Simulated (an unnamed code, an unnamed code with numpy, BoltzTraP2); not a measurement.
## KBr: Seebeck coefficient, 900 K against p-type doping, fitted and tested on a withheld row

System: KBr, 1 K and 1 Br in the cell, space group Pm-3m. Cell as run: a = 3.828, b = 3.828, c = 3.828 Å, angles 90.0, 90.0, 90.0°, 2 atoms. From the study “KBr: band edges, effective masses and transport”.

Method: DFT LDA, scalar-relativistic, plane waves, PAW (unnamed code). Settings shared by all rows: cutoff 420 eV. Semilocal functionals usually give gaps that are too small, and light masses that are too light along with them. Spin–orbit coupling is left out, which can shift and split bands of the heavier elements.

Boltzmann transport in rigid bands with a constant relaxation time, without phonon drag. Mean of the diagonal.

Computed values, one withheld:

| p-type doping (cm⁻³) | Seebeck coefficient, 900 K (μV/K) |
| --- | --- |
| 1.000e17 | 1024.8 |
| 1.000e18 | 826.4 |
| 3.000e18 | 731.8 |
| 1.000e19 | ? |
| 3.000e19 | 533.8 |
| 1.000e20 | 431.1 |
| 3.000e20 | 339.4 |
| 1.000e21 | 244.9 |

**Question.** Fit the rows given and predict the Seebeck coefficient, 900 K at p-type doping = 1.000e19 cm⁻³.

**Law.** For a non-degenerate semiconductor the Seebeck coefficient moves by (k/e) ln 10 = 198 μV/K for each decade of carriers, a straight line in log10 n. Only rows with |S| over 200 μV/K (a picked bound, near the onset of degeneracy) and past any maximum of |S| are used. In symbols, S = c0 + c1 log10 n, with Seebeck coefficient, 900 K in μV/K.

**Fit.** Least squares on 7 rows: the means are 19.2044 for log10 n and 590.314 for the value; the sums about the means are Sxx = 12.39 and Sxy = -2426.65. So c1 = Sxy/Sxx = -195.855 and c0 = 590.314 − c1 × 19.2044 = 4351.6.

| p-type doping (cm⁻³) | log10 n | computed | fit | computed − fit |
| --- | --- | --- | --- | --- |
| 1.000e17 | 17 | 1024.8 | 1022.07 | 2.73 |
| 1.000e18 | 18 | 826.4 | 826.21 | 0.19 |
| 3.000e18 | 18.477 | 731.8 | 732.79 | -0.99 |
| 3.000e19 | 19.477 | 533.8 | 536.93 | -3.13 |
| 1.000e20 | 20 | 431.1 | 434.50 | -3.40 |
| 3.000e20 | 20.477 | 339.4 | 341.08 | -1.68 |
| 1.000e21 | 21 | 244.9 | 238.65 | 6.25 |

The slope is -196 μV/K a decade, 99 % of the non-degenerate 198.

**Prediction.** At p-type doping = 1.000e19 cm⁻³, log10 n = 19, so the law predicts 630.36 μV/K. The computed value is 628.1 μV/K, 2.26 below the prediction (0.4 % of it). The row lies between fitted rows, so this is an interpolation. The miss is smaller than the rms residual of the fit, 3.20.

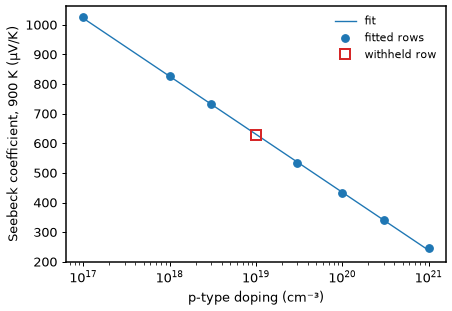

The rows, the fitted law and the withheld row.

Wall times in the study that this comes from, which may hold more runs than are used here (unnamed code, LDA, KBr, 2 atoms, cutoff 420 eV), all on 2 threads of Intel Xeon Platinum 8488C (Sapphire Rapids), shared host:

| run | k-mesh | dense mesh | runs | wall time |
| --- | --- | --- | --- | --- |
| SCF | 4×4×4 | – | 1 | 0.32 s |
| cell relaxation | 6×6×6 | – | 3 | 0.87 to 2.1 s each |
| SCF | 6×6×6 | – | 1 | 0.45 s |
| SCF, dense-mesh levels and bands, from a saved state | 6×6×6 | 18×18×18 | 1 | 2.4 s |
| SCF and states at listed k-points, from a saved state | 6×6×6 | – | 1 | 2.2 s |

[Hosts, paths, dates, database ids (printed as entryN), source tags and the programs' standing remarks are cut or masked in the printed files.]
